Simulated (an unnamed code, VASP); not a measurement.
**Cross-check of BN between VASP and the unnamed code**

Aim: how closely do two programs agree when they are given the same cell, functional and k mesh? The cell is taken from a series of VASP runs on this material, whose earlier steps may have relaxed, scaled or displaced it; both programs get it as it stands. Other levels of theory on this material are compared in a session of their own. Valence electrons are named where the data sets of a main pair hold unlike numbers.

Main program and level: unnamed code; plane waves, with VASP 6.6.1 beside it; band structure at PBEsol.

**1. The structure**

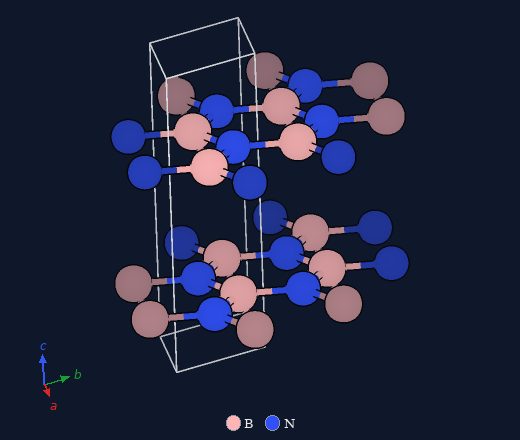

The cell as given, slightly off an axis (boron pink, nitrogen blue). 2×2×1 cells are drawn. Some periodic images of atoms are drawn too.

**2. The unnamed code: band structure, PBEsol**

The unnamed code runs on its default PAW (the set named soft_2) files.

The same path points are solved in both programs, so levels can be compared one by one.

File input.yaml:

```yaml
crystal:
  lattice:
    - [2.50553216, 0.0, 0.0]
    - [-1.25276608, 2.1698545005, 0.0]
    - [0.0, 0.0, 6.8838829978]
  atoms:
    - { symbol: B, position: [0.3333333333, 0.6666666667, 0.25] }
    - { symbol: B, position: [0.6666666667, 0.3333333333, 0.75] }
    - { symbol: "N", position: [0.3333333333, 0.6666666667, 0.75] }
    - { symbol: "N", position: [0.6666666667, 0.3333333333, 0.25] }
hamiltonian:
  xc: pbesol
  pseudopotentials: { kind: paw }
kpoints:
  mp_grid: { grid: [9, 9, 3] }
  band_path:
    path:
      - [0.0, 0.0, 0.0]
      - [0.13333, 0.0, 0.0]
      - [0.3, 0.0, 0.0]
      - [0.46667, 0.0, 0.0]
      - [0.5, 0.0, 0.0]
      - [0.46667, 0.06667, 0.0]
      - [0.41111, 0.17778, 0.0]
      - [0.35556, 0.28889, 0.0]
      - [0.31111, 0.31111, 0.0]
      - [0.28889, 0.28889, 0.0]
      - [0.17778, 0.17778, 0.0]
      - [0.06667, 0.06667, 0.0]
      - [0.0, 0.0, 0.03333]
      - [0.0, 0.0, 0.2]
      - [0.0, 0.0, 0.36667]
      - [0.0, 0.0, 0.5]
      - [0.16667, 0.0, 0.5]
      - [0.3, 0.0, 0.5]
      - [0.46667, 0.0, 0.5]
      - [0.46667, 0.06667, 0.5]
      - [0.41111, 0.17778, 0.5]
      - [0.35556, 0.28889, 0.5]
      - [0.28889, 0.28889, 0.5]
      - [0.17778, 0.17778, 0.5]
      - [0.06667, 0.06667, 0.5]
      - [0.5, 0.0, 0.46667]
      - [0.5, 0.0, 0.3]
      - [0.5, 0.0, 0.13333]
      - [0.33333, 0.33333, 0.0]
      - [0.33333, 0.33333, 0.16667]
      - [0.33333, 0.33333, 0.33333]
      - [0.33333, 0.33333, 0.5]
    npoints: 1
scf:
  occupations: { method: gaussian, width: 0.05 }
  n_extra_bands: 8
output:
  forces: true
  stress: true
  eigenvalues: true
```

Command:

```bash
dft run input.yaml --threads 2 --pin off --max-ram 4608MiB --backend cpu --events-out ev --progress --plain --runs-dir out
```

Numbers of over 12 decimals in the logs are rounded to 6 here.

What it wrote:

```text
scf.n_extra_bands = 8 over 8 filled bands (N_el = 16.0): the run solves 16 bands
Engine: dft, aarch64-unknown-linux-gnu
Pseudopotentials: kind: paw
Pseudopotential: B, paw, valence charge 3, recommended cutoff 420 eV (normal), B.paw
Pseudopotential: N, paw, valence charge 5, recommended cutoff 420 eV (normal), N.paw
Functional definition: PBEsol
  exchange = pbesol_x
  correlation = pbesol_c
Crystal: 4 atoms, lattice volume = 37.425 Å³
Basis set: ecut = 420 eV, 737 PW (Γ), exchange–correlation on 36×36×96 points (8 copies of the dense FFT grid, shifted against one another)
Bands: 16, of which v1, the nominal top of the filled ones, is band 8 counted from 1 (7 counted from 0)
Symmetry: 24 space group operations
Space group: P63/mmc (ITA 194), of the structure as read, at distance tolerance 3.3e-5 Å
k-points: 24 of 243
Non-local potential: B, projectors of the file, l = 0: 2, l = 1: 2, l = 2: 1
Non-local potential: N, projectors of the file, l = 0: 2, l = 1: 2, l = 2: 1
PAW form: soft (Blöchl's): semilocal exchange-correlation on the pseudo side does not see the compensation charge
PAW frozen core: B, regenerated for the run's functional, and the local potential with it (the file was generated under x = pbe(κ = 0.804, μ = 0.219515), c = pbe(β = 0.066725))
PAW frozen core: N, regenerated for the run's functional, and the local potential with it (the file was generated under x = pbe(κ = 0.804, μ = 0.219515), c = pbe(β = 0.066725))
PAW one-centre angular grid: B, 110 points (default); XC on 64 Gauss nodes
PAW one-centre angular grid: N, 110 points (default); XC on 64 Gauss nodes
Initial density: superposition of atomic densities (neutral atoms: chi_scale 0, normalization atom), corrected by the library's trained network
Initial wavefunctions: pseudopotential atomic-orbital guess
Functional: x = pbesol(κ = 0.804, μ = 0.123457), c = pbesol(β = 0.046)
SCF iter   1: F=—  HF=-1067.564148 eV  |F-HF|=—  |Δ(HF+E_count)|=         —  Δρ=8.58e-3  dr2=2.46e-2  ethr=1.77e-3  ⟨swp⟩=6.0  Hψ=1928  notcnv=0  defer=29
preconditioner: auto → none  [insulator: Δε(μ)=4.260 eV  Ē_g=18.363 eV  σ=0.050 eV  W_gap=1.00  n_scr=4 (ndim 8)  ℏωp=24.3 eV  f_vac=0.037  D(μ)=0.00/eV (n_scr^D=0)  ε∞_Penn≈2.7]
SCF iter   2: F=—  HF=-1067.558497 eV  |F-HF|=—  |Δ(HF+E_count)|=   5.65e-3  Δρ=2.98e-3  dr2=2.29e-3  ethr=1.54e-4  ⟨swp⟩=2.8  Hψ=886  notcnv=0  defer=51
SCF iter   3: F=—  HF=-1067.557951 eV  |F-HF|=—  |Δ(HF+E_count)|=   5.46e-4  Δρ=8.51e-4  dr2=1.53e-4  ethr=1.43e-5  ⟨swp⟩=2.5  Hψ=533  notcnv=0  defer=51
SCF iter   4: F=—  HF=-1067.558030 eV  |F-HF|=—  |Δ(HF+E_count)|=   7.91e-5  Δρ=1.33e-4  dr2=2.43e-6  ethr=9.59e-7  ⟨swp⟩=2.6  Hψ=513  notcnv=0  defer=51
SCF iter   5: F=—  HF=-1067.558066 eV  |F-HF|=—  |Δ(HF+E_count)|=   3.66e-5  Δρ=1.41e-5  dr2=1.97e-8  ethr=1.52e-8  ⟨swp⟩=2.5  Hψ=500  notcnv=0  defer=51
SCF iter   6: F=-1067.558066 eV  HF=-1067.558066 eV  |F-HF|=8.01e-10  |Δ(HF+E_count)|=   1.07e-7  Δρ=1.06e-6  dr2=2.30e-10  ethr=1.23e-10  ⟨swp⟩=6.5  Hψ=1646  notcnv=0
SCF 1 converged in 6 iterations: F = -1067.558066 eV  dr2 = 2.30e-10
  greatest PAW one-centre occupation: 0.795 electrons in one spin orbital (limit 2), on the N atom at site 3 (counted from 0), in its partial waves of l = 0
NSCF: frozen V_eff on 32 k-points
SCF converged after 6 iterations
Free energy (F): -1067.558066 eV
Harris-Foulkes:  -1067.558066 eV  (|F-HF|=8.01e-10)
Internal energy: -1067.558066 eV  (E = F + TS)
E sigma→0 (E₀):  -1067.558066 eV
Fermi energy:    6.445473 eV
--- Per-component energies (eV) ---
  E_band       = -45.258461
  E_kinetic    = 365.278988
  E_local      = -727.673844  (includes V_loc(G=0)·N_el)
  E_nonlocal   = 115.950127
  E_hartree    = 237.157507
  E_xc         = -182.339507
  E_vxc        = -227.207894  (∫ρ·V_xc dr)
  E_paw        = -397.833069  (= ΣΔE_a)
  E_vpaw       = -45.921326  (= ΣTr[D̂ρ^β])
  E_aug_tail   = 0.000197  (compensation charges beyond the density's cutoff)
  E_ewald      = -478.184085
  E_core_change = 0.085620  (= ΣΔE_core)
  E_smearing   = -0.000000  (= −TS)
  E_closure    = 0.000000  (closes the sum)
  Σ components = -1067.558066   (vs F -1067.558066, Δ=0.00e0)
--- Forces (eV/Å), atoms counted from 1 ---
  atom   1  B     -0.00000000    -0.00000000     0.00000000
  atom   2  B      0.00000000     0.00000000     0.00000000
  atom   3  N      0.00000000    -0.00000000     0.00000000
  atom   4  N      0.00000000     0.00000000     0.00000000
  max |Σ_I F_I| component: 2.78e-17 eV/Å
--- Stress (GPa, compression-positive) ---
       -0.468328      -0.000000       0.000000
       -0.000000      -0.468328       0.000000
        0.000000       0.000000       0.260616
  P = ⅓ Tr σ = -0.2253 GPa (-2.253 kbar)
--- Band table (eV; the first three rows and the last of 24) ---
  k-point 0: bands = [... 4 lower, 2.9698, 2.9698, 2.9942, 2.9942, 9.1374, 14.0203, 15.8010, 15.8010, ... 4 higher]
  k-point 1: bands = [... 4 lower, 2.9756, 2.9756, 2.9884, 2.9884, 10.2265, 12.5386, 15.8238, 15.8238, ... 4 higher]
  k-point 2: bands = [... 4 lower, 2.0095, 2.0289, 2.5234, 2.5539, 9.5628, 13.9251, 15.4772, 15.7545, ... 4 higher]
  k-point 23: bands = [... 4 lower, -2.8457, -2.8457, 4.2642, 4.2642, 8.9100, 8.9100, 15.4450, 16.8371, ... 4 higher]
```

Wall time 1.5 s (2 threads of Arm Neoverse N1, shared host); peak memory 0.25 GiB; 2.5 s of CPU time.

**3. VASP: band structure, PBEsol**

The same cell, functional, mesh and smearing now go to VASP, with its own data sets.

Lines of VASP's logs that name or quote its potential files are left out.

File INCAR:

```
SYSTEM = BN
PREC = Accurate
ENCUT = 520
EDIFF = 1E-06
NELM = 100
ISMEAR = 0
SIGMA = 0.05
LREAL = .FALSE.
ALGO = Normal
GGA = PS
NBANDS = 22
LORBIT = 11
LWAVE = .FALSE.
LCHARG = .FALSE.
KPAR = 4
```

File POSCAR:

```
BN
1.0
    2.5055321600      0.0000000000      0.0000000000
   -1.2527660800      2.1698545005      0.0000000000
    0.0000000000      0.0000000000      6.8838829978
B N
2 2
Direct
    0.3333333333      0.6666666667      0.2500000000
    0.6666666667      0.3333333333      0.7500000000
    0.3333333333      0.6666666667      0.7500000000
    0.6666666667      0.3333333333      0.2500000000
```

File KPOINTS:

```
Automatic mesh
0
Gamma
9 9 3
0 0 0
```

File KPOINTS_OPT:

```
Line mode
16
Line-mode
Reciprocal
  0.00000000   0.00000000   0.00000000 GAMMA
  0.50000000   0.00000000   0.00000000 M

  0.50000000   0.00000000   0.00000000 M
  0.33333333   0.33333333   0.00000000 K

  0.33333333   0.33333333   0.00000000 K
  0.00000000   0.00000000   0.00000000 GAMMA

  0.00000000   0.00000000   0.00000000 GAMMA
  0.00000000   0.00000000   0.50000000 A

  0.00000000   0.00000000   0.50000000 A
  0.50000000   0.00000000   0.50000000 L

  0.50000000   0.00000000   0.50000000 L
  0.33333333   0.33333333   0.50000000 H

  0.33333333   0.33333333   0.50000000 H
  0.00000000   0.00000000   0.50000000 A

  0.50000000   0.00000000   0.50000000 L
  0.50000000   0.00000000   0.00000000 M

  0.33333333   0.33333333   0.00000000 K
  0.33333333   0.33333333   0.50000000 H
```

PAW data sets: B and N (PBE family, release 64).

Command:

```bash
mpirun -np 4 vasp_std
```

What it wrote:

```text
[banner, memory and clock lines left out]
running    4 mpi-ranks, on    1 nodes
 distrk:  each k-point on    1 cores,    4 groups
 distr:  one band on    1 cores,    1 groups

 POSCAR found type information on POSCAR B N
 POSCAR found :  2 types and       4 ions
|                                                                             |
|               ----> ADVICE to this user running VASP <----                  |
|                                                                             |
|     You enforced a specific xc type in the INCAR file but a different       |
|     [... a line on the potential file left out ...]
|     I HOPE YOU KNOW WHAT YOU ARE DOING!                                     |
|                                                                             |

 LDA part: xc-table for (Slater+PW92), standard interpolation
 POSCAR, INCAR and KPOINTS ok, starting setup
 FFT: planning ... GRIDC
 FFT: planning ... GRID_SOFT
 FFT: planning ... GRID
 WAVECAR not read
 entering main loop
       N       E                     dE             d eps       ncg     rms          rms(c)
DAV:   1     0.416653914418E+02    0.41665E+02   -0.73047E+03  1064   0.670E+02
DAV:   2    -0.374039584928E+02   -0.79069E+02   -0.73289E+02  1344   0.183E+02
DAV:   3    -0.400224812031E+02   -0.26185E+01   -0.25998E+01  1318   0.295E+01
DAV:   4    -0.400342287922E+02   -0.11748E-01   -0.11747E-01  1160   0.221E+00
DAV:   5    -0.400342963143E+02   -0.67522E-04   -0.67522E-04  1302   0.145E-01    0.110E+01
DAV:   6    -0.369490737668E+02    0.30852E+01   -0.24085E+00  1216   0.122E+01    0.503E+00
DAV:   7    -0.366483985359E+02    0.30068E+00   -0.46537E-01  1240   0.423E+00    0.313E+00
DAV:   8    -0.365624041457E+02    0.85994E-01   -0.15267E-01  1256   0.223E+00    0.413E-01
DAV:   9    -0.365599595949E+02    0.24446E-02   -0.66162E-03  1192   0.617E-01    0.193E-01
DAV:  10    -0.365607659499E+02   -0.80635E-03   -0.10658E-03  1184   0.191E-01    0.321E-02
DAV:  11    -0.365607942824E+02   -0.28333E-04   -0.36217E-05  1248   0.405E-02    0.180E-02
DAV:  12    -0.365608230508E+02   -0.28768E-04   -0.31846E-05  1134   0.268E-02    0.272E-03
DAV:  13    -0.365608234117E+02   -0.36091E-06   -0.33549E-07  1194   0.355E-03
   1 F= -.36560823E+02 E0= -.36560823E+02  d E =-.797683E-18
 Start KPOINTS_OPT (optional k-point list driver)
k-point batch [1-24\144]
       N       E                     dE             ncg
DAV:   1     0.197483441280E+01   -0.12302E+05     1056
DAV:   2    -0.187680030106E+04   -0.18788E+04     1352
DAV:   3    -0.194406046000E+04   -0.67260E+02     1336
DAV:   4    -0.194431998842E+04   -0.25953E+00     1180
DAV:   5    -0.194432092575E+04   -0.93733E-03     1274
DAV:   6    -0.194432093180E+04   -0.60571E-05     1204
DAV:   7    -0.194432093185E+04   -0.48156E-07     1064
[...]
k-point batch [121-144\144]
       N       E                     dE             ncg
DAV:   1    -0.351210011856E+03   -0.20344E+05     1056
DAV:   2    -0.198023611220E+04   -0.16290E+04     1330
DAV:   3    -0.203408149705E+04   -0.53845E+02     1350
DAV:   4    -0.203429263434E+04   -0.21114E+00     1092
DAV:   5    -0.203429348016E+04   -0.84582E-03     1262
DAV:   6    -0.203429348526E+04   -0.50955E-05     1238
DAV:   7    -0.203429348529E+04   -0.32711E-07     1070
```

Hardware: 4 MPI ranks of AMD EPYC 7R43 (Zen 3), shared host.

OUTCAR, selected parts (step 3):

```text
ion  position               nearest neighbor table
   1  0.333  0.667  0.250-   4 1.45   4 1.45   4 1.45
   2  0.667  0.333  0.750-   3 1.45   3 1.45   3 1.45
   3  0.333  0.667  0.750-   2 1.45   2 1.45   2 1.45
   4  0.667  0.333  0.250-   1 1.45   1 1.45   1 1.45

  LATTYP: Found a hexagonal cell.
 ALAT       =     2.5055321600
 C/A-ratio  =     2.7474734141

 Subroutine GETGRP returns: Found 24 space group operations
 (whereof 12 operations were pure point group operations)

The static configuration has the point symmetry D_3d.
 The point group associated with its full space group is D_6h.

 Found     24 irreducible k-points:

   k-points           NKPTS =     24   k-points in BZ     NKDIM =     24   number of bands    NBANDS=     22

   dimension x,y,z NGX =    20 NGY =   20 NGZ =   54
   dimension x,y,z NGXF=    40 NGYF=   40 NGZF=  108

   ENCUT  =  520.0 eV  38.22 Ry    6.18 a.u.   4.66  4.66 12.80*2*pi/ulx,y,z

   NELECT =      16.0000    total number of electrons

 k-points in reciprocal lattice and weights: Automatic mesh
   0.00000000  0.00000000  0.00000000       0.004
   0.11111111 -0.00000000  0.00000000       0.025
   0.22222222 -0.00000000  0.00000000       0.025
   0.33333333 -0.00000000  0.00000000       0.025
   0.44444444 -0.00000000  0.00000000       0.025
   0.11111111  0.11111111  0.00000000       0.025
   0.22222222  0.11111111  0.00000000       0.049
   0.33333333  0.11111111  0.00000000       0.049
   0.44444444  0.11111111  0.00000000       0.025
[...]
0.33333333  0.22222222  0.33333333       0.099
   0.33333333  0.33333333  0.33333333       0.016

 average (electrostatic) potential at core
       1 -29.3405       2 -29.3405       3 -65.2254       4 -65.2254

 E-fermi :   2.1772

 k-point     1 :       0.0000    0.0000    0.0000
  band No.  band energies     occupation
    ...
      4      -2.4133      2.00000
      5       0.5956      2.00000
      6       0.5956      2.00000
      7       0.6217      2.00000
      8       0.6217      2.00000
      9       6.7556      0.00000
     10      11.6393      0.00000
     11      13.4128      0.00000
     12      13.4128      0.00000
     13      13.5072      0.00000
    ...

 k-point     2 :       0.1111   -0.0000    0.0000
  band No.  band energies     occupation
    ...
      4      -2.1124      2.00000
      5      -0.3642      2.00000
      6      -0.3446      2.00000
      7       0.1496      2.00000
      8       0.1809      2.00000
      9       7.1809      0.00000
     10      11.5438      0.00000
     11      13.0954      0.00000
     12      13.3701      0.00000
     13      13.9569      0.00000
    ...

 k-point     3 :       0.2222   -0.0000    0.0000
  band No.  band energies     occupation
    ...
      4      -2.5656      2.00000
      5      -2.5306      2.00000
      6      -1.2433      2.00000
      7      -0.7958      2.00000
      8      -0.7567      2.00000
      9       8.2626      0.00000
     10      10.8504      0.00000
     11      11.7757      0.00000
     12      12.5322      0.00000
     13      13.1926      0.00000
    ...

  Total        0.0358435      0.0358435      0.0292896      0.0000000      0.0000000      0.0000000
  in kB        1.5344666      1.5344666      1.2538895      0.0000000      0.0000000      0.0000000
  external PRESSURE =       1.4409409 kB  Pullay stress =       0.0000000 kB

  energy-cutoff  :      520.00
  volume of cell :       37.43
      direct lattice vectors                 reciprocal lattice vectors
     2.505532160  0.000000000  0.000000000     0.399116809  0.230430197  0.000000000
    -1.252766080  2.169854501  0.000000000     0.000000000  0.460860394  0.000000000
     0.000000000  0.000000000  6.883882998     0.000000000  0.000000000  0.145266850

 POSITION                                       TOTAL-FORCE (eV/Angst)
 -----------------------------------------------------------------------------------
     -0.00000      1.44657      1.72097         0.000000      0.000000      0.000000
      1.25277      0.72328      5.16291        -0.000000      0.000000      0.000000
     -0.00000      1.44657      5.16291        -0.000000     -0.000000      0.000000
      1.25277      0.72328      1.72097         0.000000      0.000000      0.000000
 -----------------------------------------------------------------------------------
    total drift:                               -0.000000      0.000000      0.000000

  FREE ENERGIE OF THE ION-ELECTRON SYSTEM (eV)
  ---------------------------------------------------
  free  energy   TOTEN  =       -36.5608234117 eV

  energy  without entropy=      -36.5608234117  energy(sigma->0) =      -36.56082341

 total charge
# of ion       s       p       d       tot
------------------------------------------
    1        0.742   1.424   0.000   2.166
    2        0.742   1.424   0.000   2.166
    3        1.220   2.786   0.000   4.006
    4        1.220   2.786   0.000   4.006
--------------------------------------------------
tot          3.924   8.419   0.000  12.343

[... 3 further parts left out ...]
```

The run ends at a pressure of 0.14 GPa.

**4. Differences**

Known differences besides the potentials themselves: the cutoff is 420 eV in the unnamed code and 520 eV in VASP; the unnamed code makes its cores anew for this functional, VASP keeps those of its PBE data sets; VASP leaves aspherical gradient terms in its spheres out (LASPH is not set), the unnamed code keeps them. Total energies have different zeros and are not compared.

Compared:

```csv
quantity,unnamed code,VASP,difference
pressure (GPa),-0.23,0.14,-0.37
pressure without the unnamed code's Pulay correction (GPa),-0.82,0.14,-0.96
gap over the path points (eV),4.201,4.177,+0.024
```

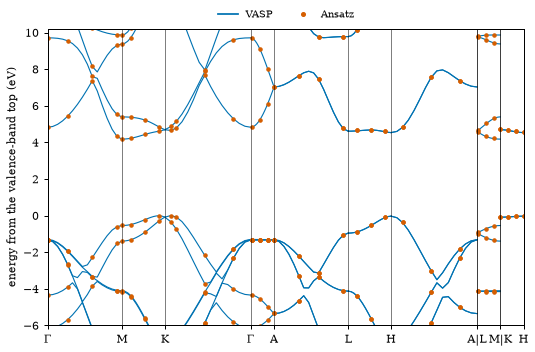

Bands from VASP (lines) and levels from the unnamed code (dots). Dots without a line are higher empty bands that the VASP plot leaves out.

Levels at points of the path, from each program's valence-band top (eV; 4 filled, then empty):

```csv
k (reciprocal lattice),unnamed code,VASP
0.000 0.000 0.000,-1.34 -1.34 -1.32 -1.32 4.83 9.71 11.49,-1.33 -1.33 -1.31 -1.31 4.83 9.71 11.48
0.133 0.000 0.000,-2.68 -2.66 -1.96 -1.93 5.42 9.55 11.05,-2.67 -2.65 -1.95 -1.92 5.42 9.55 11.05
0.300 0.000 0.000,-3.85 -3.38 -3.33 -2.29 7.37 7.60 8.15,-3.85 -3.37 -3.32 -2.30 7.37 7.59 8.14
0.467 0.000 0.000,-4.14 -4.09 -1.52 -0.60 4.34 5.53 9.31,-4.13 -4.08 -1.53 -0.60 4.32 5.51 9.31
0.500 0.000 0.000,-4.17 -4.12 -1.39 -0.54 4.20 5.41 9.38,-4.15 -4.11 -1.40 -0.54 4.18 5.39 9.38
0.467 0.067 0.000,-4.42 -4.37 -1.32 -0.49 4.24 5.39 9.71,-4.41 -4.36 -1.32 -0.49 4.22 5.37 9.71
0.411 0.178 0.000,-5.67 -5.61 -0.91 -0.23 4.45 5.24 11.22,-5.66 -5.60 -0.91 -0.23 4.43 5.22 11.22
0.356 0.289 0.000,-6.97 -6.95 -0.29 -0.01 4.64 4.86 10.76,-6.97 -6.94 -0.29 -0.01 4.61 4.84 10.75
0.311 0.311 0.000,-7.00 -6.99 -0.33 0.00 4.67 4.88 10.74,-6.99 -6.98 -0.33 0.00 4.65 4.85 10.74
0.289 0.289 0.000,-6.66 -6.64 -0.73 -0.08 4.81 5.16 11.10,-6.66 -6.63 -0.74 -0.08 4.78 5.13 11.09
```

Among the levels compared at these points, filled levels agree within 12 meV and empty ones within 26 meV. The unnamed code's pressure holds a Pulay correction of 0.59 GPa; VASP's holds none.

**5. Outcome**

```yaml
largest_difference_of_a_filled_level_at_the_path_points_band_structure_pbesol: 12 meV
```

The largest difference of a filled level at the path points is 12 meV (band structure, PBEsol), within the 80 meV picked in this series as the mark of a large difference. 4 further runs of this series are not shown here. How closely two codes agree says nothing of how well the functional describes the real material.

[Lines on the potential files, build, host, timing and source positions are cut from VASP's logs without a mark.]

[Logs are printed without paths, hosts, clocks, repeated set-up lines and the standing remarks that a program may print on its own settings, such as how far it seeks lower states.]

[Hosts, paths, dates, database ids (printed as entryN), source tags and the programs' standing remarks are cut or masked in the printed files.]
